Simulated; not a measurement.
# Geometry relaxation, with input and output: NbP2 (part 1 of 2)

The run: geometry relaxation of NbP2 (C2/m, 6 atoms in the cell). Method and program: DFT r2SCAN, scalar-relativistic, plane waves, PAW, no spin polarisation.

The structure derives from a Materials Project entry. It belongs to a series of runs on one base structure; here: the database's cell, atoms relaxed. Figures and captions count atoms from 1; the log counts them from 0 in places.

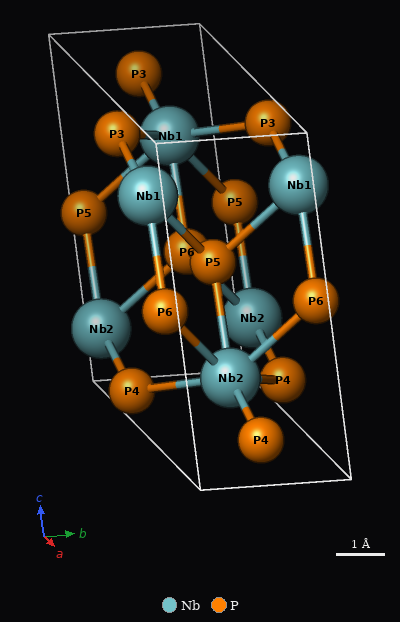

*The starting structure (ball-and-stick view of the cell 2 times as large as that of the calculation, set on its symmetry axes, seen slightly off an axis; atoms are numbered from 1 in the order of the input).*

### Summary

- outcome: converged
- space group (tolerance 0.01 Å): C2/m (12)
- electrons treated: 46
- free energy: −12168.5444 eV
- Fermi energy: 12.703 eV
- gap on the k-point mesh: none (metallic)
- pressure: −1.10 GPa
- final volume: 97.24 Å³
- largest force (length of the vector) at the end: 0.003 eV/Å
- final cell: a = 4.741 Å, b = 4.741 Å, c = 7.578 Å, α = 117.10°, β = 117.10°, γ = 40.78°
- hardware: 1 thread of Arm Neoverse V1, 24 GiB of memory available, shared host
- wall time: 6.8 min
- peak memory: 1.4 GiB

### Remarks

The program warns: the SCF threshold is looser than advised for the printed stress.

### Input
```yaml
crystal:
  lattice:
    - [4.4440017392, -1.6518649596, 0.0]
    - [4.4440017392, 1.6518649596, 0.0]
    - [-3.6822424675, 0.0, 6.6228937678]
  atoms:
    - { symbol: Nb, position: [0.84014981, 0.84014981, 0.79883344] }
    - { symbol: Nb, position: [0.15985019, 0.15985019, 0.20116656] }
    - { symbol: P, position: [0.59729157, 0.59729157, 0.90151873] }
    - { symbol: P, position: [0.40270843, 0.40270843, 0.09848127] }
    - { symbol: P, position: [0.13267672, 0.13267672, 0.52639047] }
    - { symbol: P, position: [0.86732328, 0.86732328, 0.47360953] }
basis:
  ecutwfc: 500
kpoints:
  mp_grid: { grid: [12, 12, 6] }
hamiltonian:
  xc: r2scan
scf:
  occupations: { method: gaussian, width: 0.1 }
output:
  forces: true
  stress: true
  eigenvalues: true
  write_density: true
  write_potential: true
  elf: true
  volumetric_format: npy
relax:
  adjacent_minimum: "off"
  f_tol: 0.01
  max_steps: 40
```

Launched with:
```bash
dft run input.yaml --threads 1 --pin off --max-ram 2560MiB --backend cpu --events-out ev --progress --plain --runs-dir out
```

### Output
```
Warning: output.stress: scf.convergence.dr2_threshold = 1e-7 eV (the SCF's general default) is looser than the 6e-10 eV advised for a printed stress (1e-10 eV for each atom of the cell: 6). What an SCF threshold leaves in a stress goes as its square root, and in the free energy as the threshold itself, and one threshold admits the most on a small cell: of the crystals measured, under no hybrid functional and no lock of the moments, on runs that ended without the residual-converged pass, on stresses that held no estimate of that error, the worst erred by over 100 MPa in a component at 1e-7 eV an atom and by under 5 at 1e-10. Every solve of this run answers to scf.convergence.dr2_threshold, and the tensor of one is reported: a single SCF on the reported geometry and on this run's grids (its basis.xc_grid and basis.ecutrho_ratio typed), with scf.convergence.dr2_threshold at 6e-10 eV or tighter, prints it and tightens no other solve. Else set scf.convergence.dr2_threshold to 6e-10 eV or tighter. The threshold is an SCF's pass mark: one that does not reach it within its budget of iterations ends unconverged, or closes short of it on a stop that the run arms, and scf.convergence.dr2_threshold's page says what that costs each kind of run
Engine: dft, aarch64-unknown-linux-gnu
Pseudopotentials: kind: paw
Pseudopotential: Nb, paw, valence charge 13, recommended cutoff 500 eV (meta_gga), Nb.paw
Pseudopotential: P, paw, valence charge 5, recommended cutoff 500 eV (meta_gga), P.paw
Functional definition: r2SCAN
  parameter k0 = 0.174
  parameter k1 = 0.065
  parameter a1 = 4.9479
  exchange = r2scan_x(k0 = k0, k1 = k1, a1 = a1)
  correlation = r2scan_c
Crystal: 6 atoms, lattice volume = 97.236 Å³
Basis set: ecut = 500 eV, 2473 PW (Γ), exchange–correlation on 144×144×240 points (64 copies of the dense FFT grid, shifted against one another)
Bands: 29, of which v1, the nominal top of the filled ones, is band 23 counted from 1 (22 counted from 0)
Symmetry: 4 space group operations
Space group: C2/m (ITA 12), of the structure as read, at distance tolerance 4.6e-5 Å
k-points: 242 of 864
Non-local potential: Nb, projectors of the file, l = 0: 3, l = 1: 2, l = 2: 2, l = 3: 1
Non-local potential: P, projectors of the file, l = 0: 2, l = 1: 2, l = 2: 2
PAW form: soft (Blöchl's): semilocal exchange-correlation on the pseudo side does not see the compensation charge
PAW frozen core: Nb, regenerated for the run's functional (the file was generated under x = pbe(κ = 0.804, μ = 0.2195149727645171), c = pbe(β = 0.06672455060314922))
PAW frozen core: P, regenerated for the run's functional (the file was generated under x = pbe(κ = 0.804, μ = 0.2195149727645171), c = pbe(β = 0.06672455060314922))
PAW one-centre angular grid: Nb, 590 points (default); XC on 160 Gauss nodes
PAW one-centre angular grid: P, 302 points (default); XC on 160 Gauss nodes
Initial density: superposition of atomic densities (neutral atoms: chi_scale 0, normalization atom), corrected by the library's trained network
Initial wavefunctions: pseudopotential atomic-orbital guess
Functional: x = r2scan, c = r2scan; τ floored in thin density (d = 2e-4 eV/Å³)
SCF iter   1: F=—  HF=-12168.454355 eV  |F-HF|=—  |Δ(HF+E_count)|=         —  Δρ=9.79e-3  dr2=8.38e-2  dr2_τ=6.27e-2  ethr=1.77e-3  ⟨swp⟩=6.2  Hψ=33415  notcnv=0
preconditioner: auto → Kerker (q_TF=auto, 2.408 Å⁻¹)  [metal: Δε(μ)=0.053 eV  Ē_g=7.617 eV  σ=0.100 eV  W_gap=0.29  n_scr=20 (ndim 8)  ℏωp=20.6 eV  f_vac=0.000  D(μ)=0.23/eV (n_scr^D=0)]
SCF iter   2: F=—  HF=-12168.535622 eV  |F-HF|=—  |Δ(HF+E_count)|=   8.13e-2  Δρ=5.42e-3  dr2=1.77e-2  dr2_τ=2.64e-3  ethr=1.82e-4  ⟨swp⟩=2.0  Hψ=13240  notcnv=0  defer=373
SCF iter   3: F=—  HF=-12168.542598 eV  |F-HF|=—  |Δ(HF+E_count)|=   6.98e-3  Δρ=1.70e-3  dr2=2.09e-3  dr2_τ=1.60e-4  ethr=3.84e-5  ⟨swp⟩=3.0  Hψ=12336  notcnv=0  defer=373
SCF iter   4: F=—  HF=-12168.543437 eV  |F-HF|=—  |Δ(HF+E_count)|=   8.40e-4  Δρ=2.45e-4  dr2=7.69e-5  dr2_τ=3.85e-6  ethr=4.54e-6  ⟨swp⟩=2.5  Hψ=10590  notcnv=0  defer=373
SCF iter   5: F=—  HF=-12168.543465 eV  |F-HF|=—  |Δ(HF+E_count)|=   2.79e-5  Δρ=6.22e-5  dr2=5.22e-6  dr2_τ=1.78e-7  ethr=1.67e-7  ⟨swp⟩=2.0  Hψ=9559  notcnv=0  defer=373
SCF iter   6: F=-12168.543467 eV  HF=-12168.543467 eV  |F-HF|=1.00e-7  |Δ(HF+E_count)|=   1.73e-6  Δρ=1.44e-5  dr2=3.33e-7  dr2_τ=3.24e-8  ethr=5.43e-9  ⟨swp⟩=14.3  Hψ=59086  notcnv=0
SCF 1 converged in 6 iterations: F = -12168.543467 eV  dr2 = 3.33e-7
  greatest PAW one-centre occupation: 1.000 electrons in one spin orbital (limit 2), on the Nb atom at site 1 (counted from 0), in its partial waves of l = 0
relax step   1: F+E_penalty+E_count = -12168.54346706 eV  Δ(F+E_penalty+E_count) = +0.000e0 eV  max|allowed force component| = 1.001e-1 eV/Å  Δτ_max = 0.0000 Å  (6 SCF iters, dr2 threshold 2.50e-6 eV, accepted)
Initial density: handed on by an earlier stage of this run
Initial wavefunctions: those handed on with the density
iter 1 solved again at ethr=1.95e-6 eV; its pass at ethr=3.10e-3 eV (dr2=8.96e-4 eV) is discarded
SCF iter   1: F=—  HF=-12168.542547 eV  |F-HF|=—  |Δ(HF+E_count)|=         —  Δρ=5.74e-4  dr2=8.69e-4  dr2_τ=3.33e-3  ethr=1.95e-6  ⟨swp⟩=2.0  Hψ=21470  notcnv=0  defer=187
preconditioner: auto → Kerker (q_TF=auto, 2.408 Å⁻¹)  [metal: Δε(μ)=0.030 eV  Ē_g=7.568 eV  σ=0.100 eV  W_gap=0.17  n_scr=20 (ndim 8)  ℏωp=20.6 eV  f_vac=0.000  D(μ)=0.22/eV (n_scr^D=0)]
SCF iter   2: F=—  HF=-12168.544231 eV  |F-HF|=—  |Δ(HF+E_count)|=   1.68e-3  Δρ=3.81e-4  dr2=3.23e-4  dr2_τ=4.80e-6  ethr=1.89e-6  ⟨swp⟩=2.0  Hψ=11609  notcnv=0  defer=187
SCF iter   3: F=—  HF=-12168.544177 eV  |F-HF|=—  |Δ(HF+E_count)|=   5.43e-5  Δρ=9.50e-5  dr2=1.07e-5  dr2_τ=3.61e-6  ethr=7.01e-7  ⟨swp⟩=2.0  Hψ=9003  notcnv=0  defer=187
SCF iter   4: F=—  HF=-12168.544177 eV  |F-HF|=—  |Δ(HF+E_count)|=   2.17e-7  Δρ=4.57e-5  dr2=1.80e-6  dr2_τ=8.99e-8  ethr=2.33e-8  ⟨swp⟩=2.0  Hψ=9675  notcnv=0  defer=187
SCF iter   5: F=-12168.544178 eV  HF=-12168.544178 eV  |F-HF|=2.14e-7  |Δ(HF+E_count)|=   4.99e-7  Δρ=1.21e-5  dr2=3.74e-7  dr2_τ=3.93e-8  ethr=1.36e-9  ⟨swp⟩=13.9  Hψ=53991  notcnv=0
SCF 2 converged in 5 iterations: F = -12168.544178 eV  dr2 = 3.74e-7
relax step   2: F+E_penalty+E_count = -12168.54417753 eV  Δ(F+E_penalty+E_count) = -7.105e-4 eV  max|allowed force component| = 5.051e-2 eV/Å  Δτ_max = 0.0067 Å  (5 SCF iters, dr2 threshold 6.26e-7 eV, accepted)
SCF iter   1: F=—  HF=-12168.544232 eV  |F-HF|=—  |Δ(HF+E_count)|=         —  Δρ=1.85e-4  dr2=4.71e-5  dr2_τ=3.94e-4  ethr=2.15e-6  ⟨swp⟩=2.0  Hψ=14523  notcnv=0
preconditioner: auto → Kerker (q_TF=auto, 2.408 Å⁻¹)  [metal: Δε(μ)=0.035 eV  Ē_g=7.569 eV  σ=0.100 eV  W_gap=0.20  n_scr=20 (ndim 8)  ℏωp=20.6 eV  f_vac=0.000  D(μ)=0.22/eV (n_scr^D=0)]
SCF iter   2: F=—  HF=-12168.544401 eV  |F-HF|=—  |Δ(HF+E_count)|=   1.70e-4  Δρ=1.20e-4  dr2=1.58e-5  dr2_τ=4.73e-7  ethr=1.02e-7  ⟨swp⟩=2.0  Hψ=14520  notcnv=0
SCF iter   3: F=—  HF=-12168.544401 eV  |F-HF|=—  |Δ(HF+E_count)|=   1.01e-7  Δρ=2.78e-5  dr2=9.19e-7  dr2_τ=2.26e-7  ethr=3.44e-8  ⟨swp⟩=2.0  Hψ=9517  notcnv=0
SCF iter   4: F=-12168.544402 eV  HF=-12168.544402 eV  |F-HF|=2.61e-8  |Δ(HF+E_count)|=   1.17e-7  Δρ=1.15e-5  dr2=9.38e-8  dr2_τ=3.77e-9  ethr=3.47e-10  ⟨swp⟩=12.9  Hψ=53423  notcnv=0
SCF 3 converged in 4 iterations: F = -12168.544402 eV  dr2 = 9.38e-8
relax step   3: F+E_penalty+E_count = -12168.54440162 eV  Δ(F+E_penalty+E_count) = -2.241e-4 eV  max|allowed force component| = 2.330e-2 eV/Å  Δτ_max = 0.0020 Å  (4 SCF iters, dr2 threshold 1.59e-7 eV, accepted)
SCF iter   1: F=—  HF=-12168.544374 eV  |F-HF|=—  |Δ(HF+E_count)|=         —  Δρ=1.63e-4  dr2=2.76e-5  dr2_τ=1.72e-4  ethr=8.03e-7  ⟨swp⟩=2.0  Hψ=14525  notcnv=0
preconditioner: auto → Kerker (q_TF=auto, 2.408 Å⁻¹)  [metal: Δε(μ)=0.039 eV  Ē_g=7.568 eV  σ=0.100 eV  W_gap=0.22  n_scr=20 (ndim 8)  ℏωp=20.6 eV  f_vac=0.000  D(μ)=0.23/eV (n_scr^D=0)]
SCF iter   2: F=—  HF=-12168.544427 eV  |F-HF|=—  |Δ(HF+E_count)|=   5.23e-5  Δρ=1.09e-4  dr2=1.05e-5  dr2_τ=3.96e-7  ethr=6.00e-8  ⟨swp⟩=2.0  Hψ=14515  notcnv=0
SCF iter   3: F=—  HF=-12168.544427 eV  |F-HF|=—  |Δ(HF+E_count)|=   5.88e-7  Δρ=1.85e-5  dr2=4.06e-7  dr2_τ=1.19e-7  ethr=2.29e-8  ⟨swp⟩=2.2  Hψ=10201  notcnv=0
SCF iter   4: F=-12168.544427 eV  HF=-12168.544427 eV  |F-HF|=2.30e-8  |Δ(HF+E_count)|=   1.25e-7  Δρ=7.31e-6  dr2=3.53e-8  dr2_τ=4.51e-9  ethr=2.51e-10  ⟨swp⟩=12.3  Hψ=50568  notcnv=0
SCF 4 converged in 4 iterations: F = -12168.544427 eV  dr2 = 3.53e-8
relax step   4: F+E_penalty+E_count = -12168.54442725 eV  Δ(F+E_penalty+E_count) = -2.562e-5 eV  max|allowed force component| = 1.112e-2 eV/Å  Δτ_max = 0.0017 Å  (4 SCF iters, dr2 threshold 1.16e-7 eV, accepted)
SCF iter   1: F=—  HF=-12168.544376 eV  |F-HF|=—  |Δ(HF+E_count)|=         —  Δρ=8.29e-5  dr2=5.84e-6  dr2_τ=1.21e-4  ethr=1.38e-7  ⟨swp⟩=2.1  Hψ=15141  notcnv=0
preconditioner: auto → Kerker (q_TF=auto, 2.408 Å⁻¹)  [metal: Δε(μ)=0.038 eV  Ē_g=7.569 eV  σ=0.100 eV  W_gap=0.21  n_scr=20 (ndim 8)  ℏωp=20.6 eV  f_vac=0.000  D(μ)=0.23/eV (n_scr^D=0)]
SCF iter   2: F=—  HF=-12168.544438 eV  |F-HF|=—  |Δ(HF+E_count)|=   6.24e-5  Δρ=6.29e-5  dr2=2.65e-6  dr2_τ=1.42e-7  ethr=1.27e-8  ⟨swp⟩=2.0  Hψ=14523  notcnv=0
SCF iter   3: F=-12168.544438 eV  HF=-12168.544438 eV  |F-HF|=8.77e-9  |Δ(HF+E_count)|=   3.56e-7  Δρ=8.92e-6  dr2=6.90e-8  dr2_τ=3.53e-8  ethr=2.17e-10  ⟨swp⟩=10.0  Hψ=52458  notcnv=0
SCF 5 converged in 3 iterations: F = -12168.544438 eV  dr2 = 6.90e-8
relax step   5: F+E_penalty+E_count = -12168.54443843 eV  Δ(F+E_penalty+E_count) = -1.118e-5 eV  max|allowed force component| = 2.443e-3 eV/Å  Δτ_max = 0.0009 Å  (3 SCF iters, accepted)
iter 1 solved again at ethr=1.50e-10 eV; its pass at ethr=3.10e-3 eV (dr2=6.91e-8 eV) is discarded
SCF iter   1: F=—  HF=-12168.544438 eV  |F-HF|=—  |Δ(HF+E_count)|=         —  Δρ=8.92e-6  dr2=6.89e-8  dr2_τ=3.53e-8  ethr=1.50e-10  ⟨swp⟩=1.0  Hψ=30134  notcnv=0
preconditioner: auto → Kerker (q_TF=auto, 2.408 Å⁻¹)  [metal: Δε(μ)=0.037 eV  Ē_g=7.569 eV  σ=0.100 eV  W_gap=0.21  n_scr=20 (ndim 8)  ℏωp=20.6 eV  f_vac=0.000  D(μ)=0.23/eV (n_scr^D=0)]
SCF iter   2: F=-12168.544438 eV  HF=-12168.544438 eV  |F-HF|=3.90e-9  |Δ(HF+E_count)|=   1.59e-8  Δρ=4.59e-6  dr2=1.43e-8  dr2_τ=1.70e-9  ethr=1.50e-10  ⟨swp⟩=8.0  Hψ=40129  notcnv=0
SCF 6 converged in 2 iterations: F = -12168.544438 eV  dr2 = 1.43e-8
```

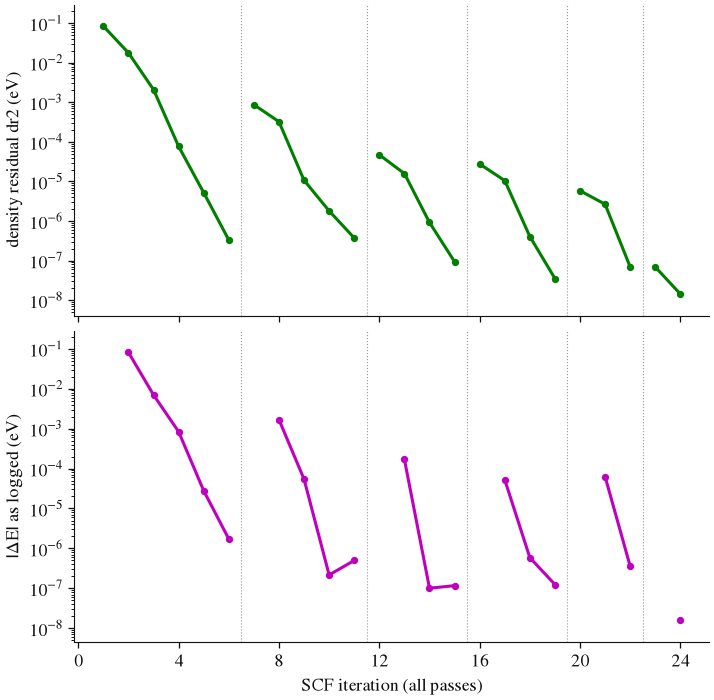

*Convergence of the self-consistent field: density residual dr2 and size of the energy change against the SCF iteration. Dotted lines part the SCF passes that the log prints in full.*
